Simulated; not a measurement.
**Mo_Al (+1) in a 80-atom cell of Al2O3 (R-3c)**

Aim: the structure, spin and electronic states of Mo_Al in Al2O3 (R-3c) with charge +1. The model is a cell of 80 host atoms with 1 Al taken out and 1 Mo put in.

Main program and level: unnamed code; plane-wave PAW DFT, PBEsol; relaxation and single points of a defect supercell at fixed charge in a uniform background.

### Step 1. Set-up

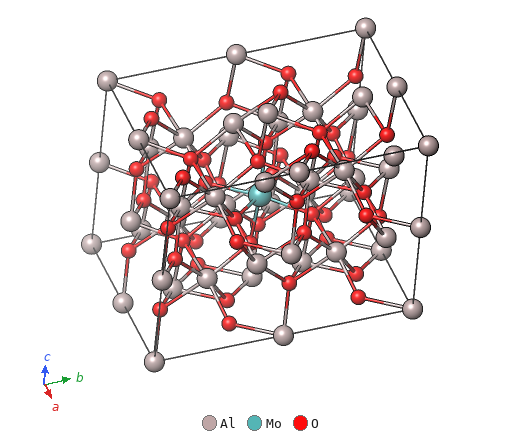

The cell as given, from a free direction (aluminium light grey, molybdenum teal, oxygen red). Bonds to atoms that aren't drawn are left out. Some periodic images of atoms are drawn too.

The cell holds 80 atoms: 31 Al, 1 Mo and 48 O. Cell: a = 10.278 Å, b = 10.278 Å, c = 10.278 Å, α = 55.3°, β = 55.3°, γ = 55.3°. It derives from Al2O3 (space group R-3c). Nearest the centre at fractional (0.426, 0.426, 0.426): Mo2 at 0.00 Å, O49 at 1.86 Å, O20 at 1.86 Å, O26 at 1.86 Å, O47 at 1.97 Å, O25 at 1.97 Å, O18 at 1.97 Å, Al1 at 2.66 Å. The cell carries charge +1.

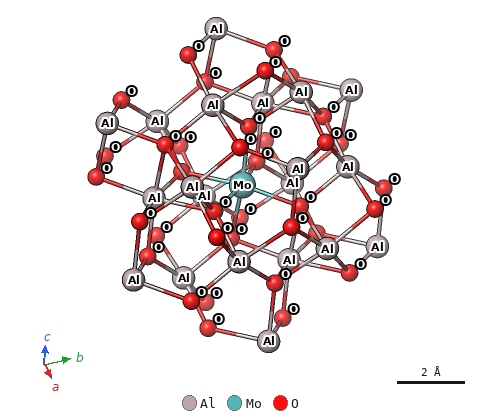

The atoms within 5 Å of the centre.

The host's dielectric constants go in as inputs: (3.29, 3.29, 3.26) for the electrons alone, (9.66, 9.66, 11.75) with the ions, from a response run on this crystal (DFPT, PBEsol) at that run's own cell.

The cell's shortest repeat is 9.5 Å.

### Step 2. Relaxing the atoms, PBEsol

Random displacements of about 0.05 Å break the site symmetry at the start, so that the relaxation can reach a distorted minimum if there is one. Forces are taken at one point at (¼, ¼, ¼). The cell holds 1 electron fewer than the neutral one, with a uniform background that keeps it neutral on the whole.

A first try with fixed occupations did not converge (80 cycles in all, 33 s). This run has a Fermi–Dirac width of 0.01 eV.

The input, qp1.relax_smeared/input.yaml:

```yaml
crystal:
  lattice:
    - [4.77330533, 2.75586912, 8.67524507]
    - [-4.77330533, 2.75586912, 8.67524507]
    - [0.0, -5.51173823, 8.67524507]
  atoms:
    - { symbol: Al, position: [0.3239766, 0.3239766, 0.3239766] }
    - { symbol: Mo, position: [0.4260234, 0.4260234, 0.4260234] }
    - { symbol: Al, position: [0.0739766, 0.0739766, 0.0739766] }
    - { symbol: Al, position: [0.1760234, 0.1760234, 0.1760234] }
    - { symbol: O, position: [0.22208415, 0.02791585, 0.375] }
    - { symbol: O, position: [0.47208415, 0.125, 0.27791585] }
    - { symbol: O, position: [0.02791585, 0.375, 0.22208415] }
    - { symbol: O, position: [0.375, 0.22208415, 0.02791585] }
    - { symbol: O, position: [0.125, 0.27791585, 0.47208415] }
    - { symbol: O, position: [0.27791585, 0.47208415, 0.125] }
    - { symbol: Al, position: [0.3239766, 0.3239766, 0.8239766] }
    - { symbol: Al, position: [0.4260234, 0.4260234, 0.9260234] }
    - { symbol: Al, position: [0.0739766, 0.0739766, 0.5739766] }
    - { symbol: Al, position: [0.1760234, 0.1760234, 0.6760234] }
    - { symbol: O, position: [0.22208415, 0.02791585, 0.875] }
    - { symbol: O, position: [0.47208415, 0.125, 0.77791585] }
    - { symbol: O, position: [0.02791585, 0.375, 0.72208415] }
    - { symbol: O, position: [0.375, 0.22208415, 0.52791585] }
    - { symbol: O, position: [0.125, 0.27791585, 0.97208415] }
    - { symbol: O, position: [0.27791585, 0.47208415, 0.625] }
    - { symbol: Al, position: [0.3239766, 0.8239766, 0.3239766] }
    - { symbol: Al, position: [0.4260234, 0.9260234, 0.4260234] }
    - { symbol: Al, position: [0.0739766, 0.5739766, 0.0739766] }
    - { symbol: Al, position: [0.1760234, 0.6760234, 0.1760234] }
    - { symbol: O, position: [0.22208415, 0.52791585, 0.375] }
    - { symbol: O, position: [0.47208415, 0.625, 0.27791585] }
    - { symbol: O, position: [0.02791585, 0.875, 0.22208415] }
    - { symbol: O, position: [0.375, 0.72208415, 0.02791585] }
    - { symbol: O, position: [0.125, 0.77791585, 0.47208415] }
    - { symbol: O, position: [0.27791585, 0.97208415, 0.125] }
    - { symbol: Al, position: [0.3239766, 0.8239766, 0.8239766] }
    - { symbol: Al, position: [0.4260234, 0.9260234, 0.9260234] }
    - { symbol: Al, position: [0.0739766, 0.5739766, 0.5739766] }
    - { symbol: Al, position: [0.1760234, 0.6760234, 0.6760234] }
    - { symbol: O, position: [0.22208415, 0.52791585, 0.875] }
    - { symbol: O, position: [0.47208415, 0.625, 0.77791585] }
    - { symbol: O, position: [0.02791585, 0.875, 0.72208415] }
    - { symbol: O, position: [0.375, 0.72208415, 0.52791585] }
    - { symbol: O, position: [0.125, 0.77791585, 0.97208415] }
    - { symbol: O, position: [0.27791585, 0.97208415, 0.625] }
    - { symbol: Al, position: [0.8239766, 0.3239766, 0.3239766] }
    - { symbol: Al, position: [0.9260234, 0.4260234, 0.4260234] }
    - { symbol: Al, position: [0.5739766, 0.0739766, 0.0739766] }
    - { symbol: Al, position: [0.6760234, 0.1760234, 0.1760234] }
    - { symbol: O, position: [0.72208415, 0.02791585, 0.375] }
    - { symbol: O, position: [0.97208415, 0.125, 0.27791585] }
    - { symbol: O, position: [0.52791585, 0.375, 0.22208415] }
    - { symbol: O, position: [0.875, 0.22208415, 0.02791585] }
    - { symbol: O, position: [0.625, 0.27791585, 0.47208415] }
    - { symbol: O, position: [0.77791585, 0.47208415, 0.125] }
    - { symbol: Al, position: [0.8239766, 0.3239766, 0.8239766] }
    - { symbol: Al, position: [0.9260234, 0.4260234, 0.9260234] }
    - { symbol: Al, position: [0.5739766, 0.0739766, 0.5739766] }
    - { symbol: Al, position: [0.6760234, 0.1760234, 0.6760234] }
    - { symbol: O, position: [0.72208415, 0.02791585, 0.875] }
    - { symbol: O, position: [0.97208415, 0.125, 0.77791585] }
    - { symbol: O, position: [0.52791585, 0.375, 0.72208415] }
    - { symbol: O, position: [0.875, 0.22208415, 0.52791585] }
    - { symbol: O, position: [0.625, 0.27791585, 0.97208415] }
    - { symbol: O, position: [0.77791585, 0.47208415, 0.625] }
    - { symbol: Al, position: [0.8239766, 0.8239766, 0.3239766] }
    - { symbol: Al, position: [0.9260234, 0.9260234, 0.4260234] }
    - { symbol: Al, position: [0.5739766, 0.5739766, 0.0739766] }
    - { symbol: Al, position: [0.6760234, 0.6760234, 0.1760234] }
    - { symbol: O, position: [0.72208415, 0.52791585, 0.375] }
    - { symbol: O, position: [0.97208415, 0.625, 0.27791585] }
    - { symbol: O, position: [0.52791585, 0.875, 0.22208415] }
    - { symbol: O, position: [0.875, 0.72208415, 0.02791585] }
    - { symbol: O, position: [0.625, 0.77791585, 0.47208415] }
    - { symbol: O, position: [0.77791585, 0.97208415, 0.125] }
    - { symbol: Al, position: [0.8239766, 0.8239766, 0.8239766] }
    - { symbol: Al, position: [0.9260234, 0.9260234, 0.9260234] }
    - { symbol: Al, position: [0.5739766, 0.5739766, 0.5739766] }
    - { symbol: Al, position: [0.6760234, 0.6760234, 0.6760234] }
    - { symbol: O, position: [0.72208415, 0.52791585, 0.875] }
    - { symbol: O, position: [0.97208415, 0.625, 0.77791585] }
    - { symbol: O, position: [0.52791585, 0.875, 0.72208415] }
    - { symbol: O, position: [0.875, 0.72208415, 0.52791585] }
    - { symbol: O, position: [0.625, 0.77791585, 0.97208415] }
    - { symbol: O, position: [0.77791585, 0.97208415, 0.625] }
  host:
    repeats: [2, 2, 2]
    atoms:
      - { symbol: Al, position: [0.6479532, 0.6479532, 0.6479532] }
      - { symbol: Al, position: [0.8520468, 0.8520468, 0.8520468] }
      # ... 8 more atoms of the perfect host
total_charge: 1
basis:
  ecutwfc: 420
  xc_grid: 2
hamiltonian:
  xc: pbesol
  pseudopotentials: { kind: paw, paw: { folder: soft_1 }, xc_functional: pbe }
kpoints:
  mp_grid: { grid: [1, 1, 1], shift: [0.25, 0.25, 0.25] }
scf:
  occupations: { method: fermi_dirac, width: 0.01 }
  max_iter: 80
output:
  forces: true
  charged_corrections:
    epsilon: [3.29, 3.29, 3.26]
    static_epsilon: [9.66, 9.66, 11.75]
    defect_position: [0.426023, 0.426023, 0.426023]
relax:
  f_tol: 0.02
  max_steps: 80
  random_displacement: { amplitude: 0.05, seed: 1576 }
checkpoint:
  write: "../qp1.relax_smeared.run"
  compress: false
  write_wavefunctions: true
  write_every: 100000
```

Launch:

```sh
$ dft run input.yaml --threads 4 --pin off --max-ram 15073MiB --backend cpu --events-out ev --progress --plain --runs-dir out
```

Numbers of over 12 decimals in the logs are rounded to 6 here.

Output:

```text
[... repeated set-up lines and file paths are left out, and long positions are rounded to six places ...]
Engine: dft, aarch64-unknown-linux-gnu
Pseudopotentials: kind: paw
Pseudopotential: Al, paw, valence charge 3, recommended cutoff 420 eV (normal), soft_1/Al.paw
Pseudopotential: Mo, paw, valence charge 14, recommended cutoff 420 eV (normal), soft_1/Mo.paw
Pseudopotential: O, paw, valence charge 6, recommended cutoff 420 eV (normal), soft_1/O.paw
Functional definition: PBEsol
  exchange = pbesol_x
  correlation = pbesol_c
Crystal: 80 atoms, lattice volume = 684.717 Å³
Basis set: ecut = 420 eV, 13355 PW (Γ), exchange–correlation on 144×144×144 points (8 copies of the dense FFT grid, shifted against one another)
Bands: 277, of which v1, the nominal top of the filled ones, is band 197 counted from 1 (196 counted from 0)
Symmetry: 1 space group operations
k-points: 1
Non-local potential: Al, projectors of the file, l = 0: 2, l = 1: 2, l = 2: 1
Non-local potential: Mo, projectors of the file, l = 0: 3, l = 1: 2, l = 2: 2, l = 3: 1
Non-local potential: O, projectors of the file, l = 0: 2, l = 1: 2, l = 2: 1
PAW form: soft (Blöchl's): semilocal exchange-correlation on the pseudo side does not see the compensation charge
PAW frozen core: Al, regenerated for the run's functional, and the local potential with it (the file was generated under x = pbe(κ = 0.804, μ = 0.219515), c = pbe(β = 0.066725))
PAW frozen core: Mo, regenerated for the run's functional, and the local potential with it (the file was generated under x = pbe(κ = 0.804, μ = 0.219515), c = pbe(β = 0.066725))
PAW frozen core: O, regenerated for the run's functional, and the local potential with it (the file was generated under x = pbe(κ = 0.804, μ = 0.219515), c = pbe(β = 0.066725))
PAW one-centre angular grid: Al, 110 points (default); XC on 64 Gauss nodes
PAW one-centre angular grid: Mo, 590 points (default); XC on 64 Gauss nodes
PAW one-centre angular grid: O, 110 points (default); XC on 64 Gauss nodes
Initial density: superposition of atomic densities (chi_scale 0.1, normalization cell, long waves kept (reshape's long-wave potential 0.21 eV rms))
Initial wavefunctions: pseudopotential atomic-orbital guess
Functional: x = pbesol(κ = 0.804, μ = 0.123457), c = pbesol(β = 0.046)
SCF iter   1: F=—  HF=-48233.159992 eV  |F-HF|=—  |Δ(HF+E_count)|=         —  Δρ=1.23e-1  dr2=9.74e1  ethr=3.10e-3  ⟨swp⟩=6.0  Hψ=1168  notcnv=0  defer=55
preconditioner: auto → Resta (q_TF=auto, 2.488 Å⁻¹)  ε∞=3.4  [insulator: Δε(μ)=0.057 eV  Ē_g=17.912 eV  σ=0.010 eV  W_gap=0.89  n_scr=174 (ndim 8)  ℏωp=27.9 eV  f_vac=0.000  D(μ)=20.54/eV (n_scr^D=144)  ε∞_Penn≈3.4]
SCF iter   2: F=—  HF=-48209.209579 eV  |F-HF|=—  |Δ(HF+E_count)|=    2.40e1  Δρ=5.09e-2  dr2=1.50e1  ethr=3.10e-3  ⟨swp⟩=2.0  Hψ=516  notcnv=0  defer=74
SCF iter   3: F=—  HF=-48206.245341 eV  |F-HF|=—  |Δ(HF+E_count)|=    2.96e0  Δρ=3.35e-2  dr2=3.74e0  ethr=3.10e-3  ⟨swp⟩=3.0  Hψ=407  notcnv=0  defer=74
SCF iter   4: F=—  HF=-48205.345838 eV  |F-HF|=—  |Δ(HF+E_count)|=   9.00e-1  Δρ=2.69e-2  dr2=2.22e0  ethr=9.48e-4  ⟨swp⟩=2.0  Hψ=522  notcnv=0  defer=74
SCF iter   5: F=—  HF=-48205.444859 eV  |F-HF|=—  |Δ(HF+E_count)|=   9.90e-2  Δρ=1.72e-2  dr2=9.30e-1  ethr=5.63e-4  ⟨swp⟩=3.0  Hψ=411  notcnv=0  defer=74
SCF iter   6: F=—  HF=-48205.408079 eV  |F-HF|=—  |Δ(HF+E_count)|=   3.68e-2  Δρ=2.30e-2  dr2=1.56e0  ethr=2.36e-4  ⟨swp⟩=2.0  Hψ=404  notcnv=0  defer=74
SCF iter   7: F=—  HF=-48205.304692 eV  |F-HF|=—  |Δ(HF+E_count)|=   1.03e-1  Δρ=1.89e-2  dr2=1.14e0  ethr=2.36e-4  ⟨swp⟩=2.0  Hψ=406  notcnv=0  defer=74
SCF iter   8: F=—  HF=-48205.242730 eV  |F-HF|=—  |Δ(HF+E_count)|=   6.20e-2  Δρ=1.74e-2  dr2=9.80e-1  ethr=2.36e-4  ⟨swp⟩=1.0  Hψ=203  notcnv=0  defer=74
SCF iter   9: F=—  HF=-48205.172937 eV  |F-HF|=—  |Δ(HF+E_count)|=   6.98e-2  Δρ=9.49e-3  dr2=2.91e-1  ethr=2.36e-4  ⟨swp⟩=2.0  Hψ=320  notcnv=0  defer=74
SCF iter  10: F=—  HF=-48205.153298 eV  |F-HF|=—  |Δ(HF+E_count)|=   1.96e-2  Δρ=1.06e-2  dr2=3.37e-1  ethr=7.40e-5  ⟨swp⟩=2.0  Hψ=208  notcnv=0  defer=74
SCF iter  11: F=—  HF=-48205.160239 eV  |F-HF|=—  |Δ(HF+E_count)|=   6.94e-3  Δρ=1.40e-2  dr2=5.78e-1  ethr=7.40e-5  ⟨swp⟩=2.0  Hψ=405  notcnv=0  defer=74
SCF iter  12: F=—  HF=-48205.142652 eV  |F-HF|=—  |Δ(HF+E_count)|=   1.76e-2  Δρ=6.03e-3  dr2=1.24e-1  ethr=7.40e-5  ⟨swp⟩=2.0  Hψ=206  notcnv=0  defer=74
SCF iter  13: F=—  HF=-48205.145829 eV  |F-HF|=—  |Δ(HF+E_count)|=   3.18e-3  Δρ=6.57e-3  dr2=1.45e-1  ethr=3.15e-5  ⟨swp⟩=1.0  Hψ=203  notcnv=0  defer=74
SCF iter  14: F=—  HF=-48205.140594 eV  |F-HF|=—  |Δ(HF+E_count)|=   5.23e-3  Δρ=4.67e-3  dr2=7.42e-2  ethr=3.15e-5  ⟨swp⟩=1.0  Hψ=203  notcnv=0  defer=74
SCF iter  15: F=—  HF=-48205.146798 eV  |F-HF|=—  |Δ(HF+E_count)|=   6.20e-3  Δρ=5.95e-3  dr2=1.15e-1  ethr=1.88e-5  ⟨swp⟩=1.0  Hψ=203  notcnv=0  defer=74
SCF iter  16: F=—  HF=-48205.146927 eV  |F-HF|=—  |Δ(HF+E_count)|=   1.29e-4  Δρ=5.34e-3  dr2=9.01e-2  ethr=1.88e-5  ⟨swp⟩=1.0  Hψ=203  notcnv=0  defer=74
SCF iter  17: F=—  HF=-48205.140835 eV  |F-HF|=—  |Δ(HF+E_count)|=   6.09e-3  Δρ=3.88e-3  dr2=4.82e-2  ethr=1.88e-5  ⟨swp⟩=1.0  Hψ=203  notcnv=0  defer=74
[...]
SCF iter  23: F=—  HF=-48205.138687 eV  |F-HF|=—  |Δ(HF+E_count)|=   2.75e-4  Δρ=1.82e-3  dr2=9.69e-3  ethr=5.00e-8  ⟨swp⟩=2.0  Hψ=402  notcnv=0  defer=74  recentre
SCF iter  24: F=—  HF=-48205.138504 eV  |F-HF|=—  |Δ(HF+E_count)|=   1.83e-4  Δρ=1.28e-3  dr2=4.97e-3  ethr=5.00e-8  ⟨swp⟩=2.0  Hψ=402  notcnv=0  defer=74
SCF iter  25: F=—  HF=-48205.138349 eV  |F-HF|=—  |Δ(HF+E_count)|=   1.55e-4  Δρ=4.97e-4  dr2=7.27e-4  ethr=5.00e-8  ⟨swp⟩=2.0  Hψ=402  notcnv=0  defer=74
SCF iter  26: F=—  HF=-48205.138338 eV  |F-HF|=—  |Δ(HF+E_count)|=   1.12e-5  Δρ=3.25e-4  dr2=3.16e-4  ethr=5.00e-8  ⟨swp⟩=1.0  Hψ=277  notcnv=0  defer=74
SCF iter  27: F=—  HF=-48205.138337 eV  |F-HF|=—  |Δ(HF+E_count)|=   6.01e-7  Δρ=2.75e-4  dr2=2.44e-4  ethr=5.00e-8  ⟨swp⟩=1.0  Hψ=203  notcnv=0  defer=74
SCF iter  28: F=-48205.138325 eV  HF=-48205.138327 eV  |F-HF|=1.73e-6  |Δ(HF+E_count)|=   1.03e-5  Δρ=1.99e-5  dr2=2.33e-6  ethr=2.54e-9  ⟨swp⟩=2.0  Hψ=682  notcnv=0
SCF 1 converged in 28 iterations: F = -48205.138325 eV  dr2 = 2.33e-6
  greatest PAW one-centre occupation: 0.999 electrons in one spin orbital (limit 2), on the Mo atom at site 1 (counted from 0), in its partial waves of l = 0
relax step   1: F+E_penalty+E_count = -48205.13832489 eV  Δ(F+E_penalty+E_count) = +0.000e0 eV  max|allowed force component| = 3.079e0 eV/Å  Δτ_max = 0.0000 Å  (28 SCF iters, dr2 threshold 1.00e-5 eV, accepted)
[...]
relax step   2: F+E_penalty+E_count = -48207.38872752 eV  Δ(F+E_penalty+E_count) = -2.250e0 eV  max|allowed force component| = 1.052e0 eV/Å  Δτ_max = 0.0946 Å  (16 SCF iters, dr2 threshold 1.00e-4 eV, accepted)
relax step   3: F+E_penalty+E_count = -48208.09296418 eV  Δ(F+E_penalty+E_count) = -7.042e-1 eV  max|allowed force component| = 3.348e-1 eV/Å  Δτ_max = 0.0637 Å  (17 SCF iters, dr2 threshold 6.92e-5 eV, accepted)
relax step   4: F+E_penalty+E_count = -48208.10558163 eV  Δ(F+E_penalty+E_count) = -1.262e-2 eV  max|allowed force component| = 6.701e-2 eV/Å  Δτ_max = 0.0177 Å  (15 SCF iters, dr2 threshold 1.14e-5 eV, accepted)
[...]
relax step   5: F+E_penalty+E_count = -48208.10643478 eV  Δ(F+E_penalty+E_count) = -8.531e-4 eV  max|allowed force component| = 1.798e-2 eV/Å  Δτ_max = 0.0043 Å  (18 SCF iters, accepted)
NSCF: frozen V_eff on 1 k-points
the band table was solved once a step of the walk had ended and its energy, with any forces and stress, was formed, with the checks that follow a solve (1322 applications of the Hamiltonian). They found nothing against the state; [...]
SCF converged after 18 iterations
Free energy (F): -48208.106435 eV
Harris-Foulkes:  -48208.106435 eV  (|F-HF|=7.42e-8)
Internal energy: -48208.071513 eV  (E = F + TS)
E sigma→0 (E₀):  -48208.088974 eV
Entropy (-TS):   -0.034922 eV (-0.437 meV/atom)
Fermi energy:    10.972424 eV
--- Per-component energies (eV) ---
  E_band       = 322.126085
  E_kinetic    = 9478.859603
  E_local      = -17198.906806  (includes V_loc(G=0)·N_el)
  E_nonlocal   = 2967.591514
  E_hartree    = 6523.070360
  E_xc         = -4806.772002
  E_vxc        = -5589.900509  (∫ρ·V_xc dr)
  E_paw        = -24875.549264  (= ΣΔE_a)
  E_vpaw       = -2381.697444  (= ΣTr[D̂ρ^β])
  E_aug_tail   = 0.038036  (compensation charges beyond the density's cutoff)
  E_ewald      = -20298.899386
  E_core_change = 2.496431  (= ΣΔE_core)
  E_smearing   = -0.034922  (= −TS)
  E_closure    = -0.000000  (closes the sum)
  E_deformation_potential = 18.851580  (in the stress; not in F)
  Σ components = -48208.106435   (vs F -48208.106435, Δ=0.00e0)
--- Forces (eV/Å), atoms counted from 1 ---
  atom   1  Al     0.00110806     0.00010467     0.01798267
  atom   2  Mo     0.00126410     0.00138694    -0.00285497
  [... 15 atoms left out ...]
  atom  18  O      0.00720148    -0.01346589    -0.00733193
  [... 1 atom left out ...]
  atom  20  O     -0.00256567    -0.00311190     0.00792575
  [... 4 atoms left out ...]
  atom  25  O     -0.01366111     0.00239939    -0.00698827
  atom  26  O     -0.00191247     0.00228252     0.00595729
  [... 20 atoms left out ...]
  atom  47  O      0.00879676     0.01238908    -0.00724098
  [... 1 atom left out ...]
  atom  49  O      0.00040359     0.00045648     0.00573173
  [... 3 atoms left out ...]
  atom  53  Al    -0.00010818     0.00147070    -0.00025965
  [... 9 atoms left out ...]
  atom  63  Al     0.00025478    -0.00028825     0.00056748
  [... 17 atoms left out ...]
  max |Σ_I F_I| component: 3.49e-5 eV/Å
--- Charged-cell corrections in eV (Makov–Payne, q = +1.000 e, ε = [9.660, 9.660, 11.750]) ---
  F (periodic)     = -48208.106435  (uncorrected; the corrections below are reported, never added to it)
  E_corr1          = +0.228800  (monopole, q²α_M/2ε̄L, of the cell on which ε is isotropic)
  F Makov-Payne    = -48207.877635  (F + E_corr1; no measured alignment; for a localised charge, not one spread in a band: unchecked)
  no potential alignment in this run, which stands beside a crystal: run the host's input off dft write-host-input, and read the two finished runs by dft place-levels (neither reads a slab, a wire or a sheet, whose cell leaves a vacuum)
--- Band table (eV) ---
  k-point 0: bands = ["-51.6524", "-26.0272", "-25.8798", "-25.8771", [... 269 left out ...] "20.6705", "20.7464", "20.8570", "20.8625"]
--- Relaxed structure (5 steps of the walk, 5 accepted, 0 SCFs on fresh bases) ---
  F+E_penalty+E_count = -48208.10643478 eV   max|allowed force component| = 1.798e-2 eV/Å
  atoms:
    - { symbol: Al, position: [0.319968, 0.320984, 0.320180] }
    - { symbol: Mo, position: [0.425479, 0.426474, 0.425730] }
    [... 15 atoms left out ...]
    - { symbol: O, position: [0.376456, 0.213998, 0.529122] }
    [... 1 atom left out ...]
    - { symbol: O, position: [0.270200, 0.472441, 0.636208] }
    [... 4 atoms left out ...]
    - { symbol: O, position: [0.212986, 0.529907, 0.376656] }
    - { symbol: O, position: [0.471537, 0.636954, 0.270383] }
    [... 20 atoms left out ...]
    - { symbol: O, position: [0.528904, 0.377433, 0.213236] }
    [... 1 atom left out ...]
    - { symbol: O, position: [0.636029, 0.271121, 0.471725] }
    [... 3 atoms left out ...]
    - { symbol: Al, position: [0.577731, 0.065494, 0.577990] }
    [... 9 atoms left out ...]
    - { symbol: Al, position: [0.577789, 0.578693, 0.064720] }
    [... 17 atoms left out ...]
```

The job ended after 68 s (4 threads of Arm Neoverse V2, shared host; peak memory 1.4 GiB; 4.3 min of CPU time).

(Continued in part 2 of 2.)

[Logs are printed without paths, hosts, clocks, repeated set-up lines and the standing remarks that a program may print on its own settings, such as how far it seeks lower states.]

[Hosts, paths, dates, database ids (printed as entryN), source tags and the programs' standing remarks are cut or masked in the printed files.]

[A defect's name tells the site on which it was built; relaxed atoms can leave that site.]

[For some hosts the program warned that the k-mesh of the response run may be too coarse for force constants and the static dielectric constant; such warnings are not shown here.]
